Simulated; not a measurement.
# C5H7N: one molecule under many settings

How do the results and run time of C5H7N respond when the settings are drawn wide?

Method: the settings change from run to run; program: unnamed code, Gaussian basis.

## (1) The molecule

An earlier PBE0-D4 in a triple-zeta def2 set relaxation fixed the geometry.

13 atoms, charge 0, spin multiplicity 1.

Atoms are counted from 1 here; the program's logs count them from 0.

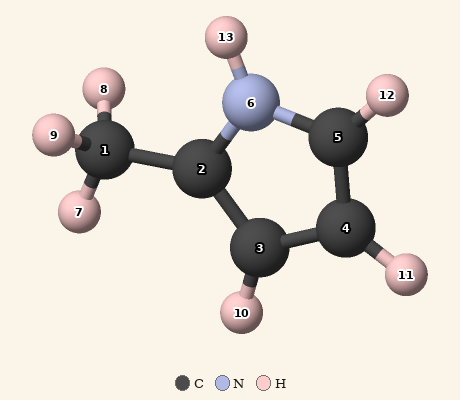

The geometry (carbon dark grey, nitrogen light blue, hydrogen pink); atoms are numbered from 1 in the order of the file.

## (2) SPW92/aug-cc-pVDZ

This run has charge +1, multiplicity 2, density fitting with cc-pVTZ-jkfit, the search for lower states set to full.

Contents of in.yaml:

```yaml
crystal:
  periodic: [false, false, false]
  atoms:
    - {symbol: C, position_ang: [-0.348341, -0.745784, 1.740233]}
    - {symbol: C, position_ang: [-0.026198, -0.216600, 0.391511]}
    - {symbol: C, position_ang: [0.947591, -0.573385, -0.508703]}
    - {symbol: C, position_ang: [0.811020, 0.256626, -1.650330]}
    - {symbol: C, position_ang: [-0.243088, 1.097668, -1.415323]}
    - {symbol: N, position_ang: [-0.739541, 0.800425, -0.177455]}
    - {symbol: H, position_ang: [0.344624, -1.546949, 1.996567]}
    - {symbol: H, position_ang: [-1.362042, -1.156726, 1.789303]}
    - {symbol: H, position_ang: [-0.265252, 0.023947, 2.514476]}
    - {symbol: H, position_ang: [1.679940, -1.351581, -0.356906]}
    - {symbol: H, position_ang: [1.417212, 0.238627, -2.542330]}
    - {symbol: H, position_ang: [-0.677155, 1.876321, -2.021342]}
    - {symbol: H, position_ang: [-1.518370, 1.262612, 0.255199]}
basis:
  gaussian: {orbitals: aug-cc-pVDZ, fitting: {mean_field: cc-pVTZ-jkfit}}
total_charge: 1
magnetization: {spin_polarized: true, initial_magnetization: 1}
hamiltonian: {xc: {name: SPW92}}
scf: {lower_state_search: full}
```

Command:

```bash
$ dft run in.yaml --threads 4 --pin off --events-out ev --progress --plain --max-ram 10444MiB
```

Log:

```text
Functional definition: SPW92
  name "SPW92"
  cite "Dirac, Proc. Camb. Phil. Soc. 26, 376 (1930) doi:10.1017/S0305004100016108"
  cite "Slater, Phys. Rev. 81, 385 (1951) doi:10.1103/PhysRev.81.385"
  cite "Perdew & Wang, Phys. Rev. B 45, 13244 (1992) doi:10.1103/PhysRevB.45.13244"
  exchange = slater_x
  correlation = pw_c
684 factors; integrals over basis functions are off by at most 1.5e-1 eV
mean field evaluation 1: about -6696.1653 eV, gradient 6.9e1 eV
mean field evaluation 2: about -6696.1660 eV, gradient 6.9e1 eV
mean field evaluation 4: about -6718.1433 eV, gradient 2.1e1 eV
mean field evaluation 8: about -6720.1522 eV, gradient 1.1e0 eV
mean field evaluation 16: about -6720.1580 eV, gradient 1.7e-3 eV
mean field evaluation 32: about -6578.7786 eV, gradient 1.3e2 eV
mean field evaluation 64: about -6720.1434 eV, gradient 1.6e0 eV
mean field evaluation 96: about -6720.1580 eV, gradient 3.9e-5 eV
mean field evaluation 128: about -6720.1580 eV, gradient 2.6e-2 eV
mean field -6720.15800436 eV, -246.9612515737 hartree, gradient 2.0e-5 eV, S^2 0.752405; 8 other end points of the search recorded, 0 dependent functions left out
reference -6720.15808202 eV, -246.9612544275 hartree; 22, 21 occupied and 179, 180 virtual orbitals, 684 factors
Total energy: -6720.15808202 eV, -246.9612544275 hartree
```

Wall time 6.5 s (4 threads of Intel Xeon 6975P-C, shared host).

⟨S²⟩ 0.752.

## (3) BHLYP/STO-3G

This run has charge -1, multiplicity 2, coordinates scaled by 0.92.

Contents of in.yaml:

```yaml
crystal:
  periodic: [false, false, false]
  atoms:
    - {symbol: C, position_ang: [-0.320474, -0.686122, 1.601014]}
    - {symbol: C, position_ang: [-0.024102, -0.199272, 0.360190]}
    - {symbol: C, position_ang: [0.871783, -0.527514, -0.468007]}
    - {symbol: C, position_ang: [0.746139, 0.236096, -1.518304]}
    - {symbol: C, position_ang: [-0.223641, 1.009854, -1.302097]}
    - {symbol: N, position_ang: [-0.680378, 0.736391, -0.163258]}
    - {symbol: H, position_ang: [0.317054, -1.423193, 1.836841]}
    - {symbol: H, position_ang: [-1.253078, -1.064188, 1.646159]}
    - {symbol: H, position_ang: [-0.244032, 0.022032, 2.313318]}
    - {symbol: H, position_ang: [1.545545, -1.243454, -0.328354]}
    - {symbol: H, position_ang: [1.303835, 0.219536, -2.338943]}
    - {symbol: H, position_ang: [-0.622983, 1.726215, -1.859634]}
    - {symbol: H, position_ang: [-1.396901, 1.161603, 0.234783]}
basis:
  gaussian: {orbitals: STO-3G}
total_charge: -1
magnetization: {spin_polarized: true, initial_magnetization: 1}
hamiltonian: {xc: {name: BHLYP}}
```

Launched as before.

Log:

```text
Functional definition: BHLYP
  name "BHLYP"
  cite "Becke, J. Chem. Phys. 98, 1372 (1993) doi:10.1063/1.464304"
  cite "Becke, Phys. Rev. A 38, 3098 (1988) doi:10.1103/PhysRevA.38.3098"
  cite "Lee, Yang & Parr, Phys. Rev. B 37, 785 (1988) doi:10.1103/PhysRevB.37.785"
  parameter a = 0.5
  exchange = (1 - a)*b88_x + a*exact_x
  correlation = lyp_c
522 factors; integrals over basis functions are off by at most 4.1e-5 eV
mean field evaluation 1: about -6686.7914 eV, gradient 1.0e1 eV
mean field evaluation 2: about -6687.3781 eV, gradient 6.8e0 eV
mean field evaluation 4: about -6687.6562 eV, gradient 6.7e-1 eV
mean field evaluation 8: about -6687.8116 eV, gradient 7.6e-2 eV
mean field evaluation 16: about -6687.8119 eV, gradient 3.5e-5 eV
mean field -6687.81185781 eV, -245.7725526128 hartree, gradient 3.5e-5 eV, S^2 0.771199; 0 other end points of the search recorded, 0 dependent functions left out
reference -6687.81198513 eV, -245.7725572917 hartree; 23, 22 occupied and 14, 15 virtual orbitals, 522 factors
Total energy: -6687.81198513 eV, -245.7725572917 hartree
```

Run time: 0.65 s. Hardware: 4 threads of Intel Xeon 6975P-C, shared host.

⟨S²⟩ 0.771.

## (4) revPBE/def2-TZVPP

This run has unrestricted orbitals, D3(BJ) with three-body dispersion.

Contents of in.yaml:

```yaml
crystal:
  periodic: [false, false, false]
  atoms:
    - {symbol: C, position_ang: [-0.348341, -0.745784, 1.740233]}
    - {symbol: C, position_ang: [-0.026198, -0.216600, 0.391511]}
    - {symbol: C, position_ang: [0.947591, -0.573385, -0.508703]}
    - {symbol: C, position_ang: [0.811020, 0.256626, -1.650330]}
    - {symbol: C, position_ang: [-0.243088, 1.097668, -1.415323]}
    - {symbol: N, position_ang: [-0.739541, 0.800425, -0.177455]}
    - {symbol: H, position_ang: [0.344624, -1.546949, 1.996567]}
    - {symbol: H, position_ang: [-1.362042, -1.156726, 1.789303]}
    - {symbol: H, position_ang: [-0.265252, 0.023947, 2.514476]}
    - {symbol: H, position_ang: [1.679940, -1.351581, -0.356906]}
    - {symbol: H, position_ang: [1.417212, 0.238627, -2.542330]}
    - {symbol: H, position_ang: [-0.677155, 1.876321, -2.021342]}
    - {symbol: H, position_ang: [-1.518370, 1.262612, 0.255199]}
basis:
  gaussian: {orbitals: def2-TZVPP}
magnetization: {spin_polarized: true, initial_magnetization: 0}
hamiltonian: {xc: {name: revPBE}, dispersion: d3bjatm}
```

Launched as before.

Log:

```text
Functional definition: revPBE
  name "revPBE"
  cite "Zhang & Yang, Phys. Rev. Lett. 80, 890 (1998) doi:10.1103/PhysRevLett.80.890"
  cite "Perdew, Burke & Ernzerhof, Phys. Rev. Lett. 77, 3865 (1996) doi:10.1103/PhysRevLett.77.3865"
  parameter kappa = 1.245
  parameter beta = 0.06672455060314922
  exchange = pbe_x(kappa = kappa, mu = beta*pi^2/3)
  correlation = pbe_c(beta = beta)
1468 factors; their error is unknown
mean field evaluation 1: about -6772.9365 eV, gradient 5.9e1 eV
mean field evaluation 2: about -6743.2007 eV, gradient 9.6e1 eV
mean field evaluation 4: about -6789.2337 eV, gradient 9.2e0 eV
mean field evaluation 8: about -6789.6193 eV, gradient 2.5e-1 eV
mean field evaluation 16: about -6789.5851 eV, gradient 1.0e-2 eV
mean field -6789.58508108 eV, -249.5126495837 hartree, gradient 3.1e-5 eV, S^2 0.000000; 0 other end points of the search recorded, 0 dependent functions left out
reference -6789.58513697 eV, -249.5126516376 hartree; 22, 22 occupied and 262, 262 virtual orbitals, 1468 factors
Total energy: -6790.33210570 eV, -249.5401022320 hartree
```

It took 2.9 s on 4 threads of Intel Xeon 6975P-C, shared host.

⟨S²⟩ 0.000.

## (5) LC-wPBE/def2-TZVPD

Options: a grid of angular degree 11.

in.yaml, as its differences from that of step 4:

```diff
@@ -17,4 +17,4 @@
 basis:
-  gaussian: {orbitals: def2-TZVPP}
-magnetization: {spin_polarized: true, initial_magnetization: 0}
-hamiltonian: {xc: {name: revPBE}, dispersion: d3bjatm}
+  gaussian: {orbitals: def2-TZVPD, final_grid: {core_spheres: 5, valence_spheres: 4, degree: 11}}
+hamiltonian: {xc: {name: LC-wPBE}}
+output: {forces: true}
```

Launched as before.

Log, cut to the lines that bear on the results:

```text
Functional definition: LC-wPBE
  name "LC-wPBE"
  cite "Vydrov & Scuseria, J. Chem. Phys. 125, 234109 (2006) doi:10.1063/1.2409292"
  cite "Heyd & Scuseria, J. Chem. Phys. 120, 7274 (2004) doi:10.1063/1.1668634"
  cite "Ernzerhof & Perdew, J. Chem. Phys. 109, 3313 (1998) doi:10.1063/1.476928"
  cite "Perdew, Burke & Ernzerhof, Phys. Rev. Lett. 77, 3865 (1996) doi:10.1103/PhysRevLett.77.3865"
  parent pbe
[...]
1406 factors; their error is unknown
673 factors; integrals over basis functions are off by at most 1.2e-5 eV
[...]
mean field -6786.88830017 eV, -249.4135447133 hartree, gradient 4.9e-5 eV, S^2 0.000000; 0 other end points of the search recorded, 0 dependent functions left out
[...]
reference -6786.88830018 eV, -249.4135447134 hartree; 22, 22 occupied and 263, 263 virtual orbitals, 1406 factors
Total energy: -6786.88830018 eV, -249.4135447134 hartree
[...]
Atom 3 at     0.811020     0.256626    -1.650330 Å, force    -0.400668     0.281960     0.149808 eV/Å
Atom 4 at    -0.243088     1.097668    -1.415323 Å, force     0.286694    -0.297250     0.048068 eV/Å
Atom 5 at    -0.739541     0.800425    -0.177455 Å, force     0.154732    -0.080585    -0.103785 eV/Å
Atom 6 at     0.344624    -1.546949     1.996567 Å, force    -0.011523     0.009857     0.003406 eV/Å
Atom 7 at    -1.362042    -1.156726     1.789303 Å, force     0.079176     0.038139    -0.031922 eV/Å
Atom 8 at    -0.265252     0.023947     2.514476 Å, force     0.002358    -0.044060    -0.082311 eV/Å
Atom 9 at     1.679940    -1.351581    -0.356906 Å, force     0.001230     0.002780    -0.006507 eV/Å
Atom 10 at     1.417212     0.238627    -2.542330 Å, force     0.019889    -0.017097    -0.002774 eV/Å
Atom 11 at    -0.677155     1.876321    -2.021342 Å, force    -0.010091     0.030591    -0.033594 eV/Å
Atom 12 at    -1.518370     1.262612     0.255199 Å, force    -0.021888     0.011348     0.014945 eV/Å
Dipole moment:    -0.310850     0.136717     0.250093 e Å
```

It took 2.9 s on 4 threads of Intel Xeon 6975P-C, shared host; peak memory 0.73 GiB.

Largest force 0.512 eV/Å, dipole 2.03 D.

## (6) B97M-V/6-31G

This run has a point charge of 1.00 e beside it, the search for lower states set to full.

in.yaml, as its differences from that of step 5:

```diff
@@ -17,4 +17,4 @@
 basis:
-  gaussian: {orbitals: def2-TZVPD, final_grid: {core_spheres: 5, valence_spheres: 4, degree: 11}}
-hamiltonian: {xc: {name: LC-wPBE}}
-output: {forces: true}
+  gaussian: {orbitals: 6-31G, point_charges: [{charge: 1.00, position_ang: [6.516, -0.298, 0.544]}]}
+hamiltonian: {xc: {name: B97M-V}}
+scf: {lower_state_search: full}
```

Same command.

Log, cut to the lines that bear on the results:

```text
Functional definition: B97M-V
  name "B97M-V"
  cite "Mardirossian & Head-Gordon, J. Chem. Phys. 142, 074111 (2015) doi:10.1063/1.4907719"
  cite "Becke, J. Chem. Phys. 107, 8554 (1997) doi:10.1063/1.475007"
  cite "Vydrov & Van Voorhis, J. Chem. Phys. 133, 244103 (2010) doi:10.1063/1.3521275"
  # Of w^i u^j: cxij and so on, Table III.
[...]
  gx(w, u) = cx00 + cx01*u + cx02*u^2 + (cx10 + cx11*u)*w
  gss(w, u) = css00 + css02*u^2 + css10*w + (css32*w^3 + css42*w^4)*u^2
  gos(w, u) = cos00 + cos01*u + cos03*u^3 + cos10*w + cos32*w^3*u^2
[...]
      + integral(e_c_pw_mod_opposite_spin*gos(b97_w_opposite, b97_u_opposite)) + vv10(b, c)
991 factors; integrals over basis functions are off by at most 2.0e-4 eV
[...]
mean field -6787.14635535 eV, -249.4230280660 hartree, gradient 1.7e-5 eV, S^2 0.000000; 0 other end points of the search recorded, 0 dependent functions left out
reference -6787.14639385 eV, -249.4230294810 hartree; 22, 22 occupied and 46, 46 virtual orbitals, 991 factors
Total energy: -6787.14639385 eV, -249.4230294810 hartree
```

Run time: 1.8 s. Hardware: 4 threads of Intel Xeon 6975P-C, shared host.

[end of part 1 of 2]
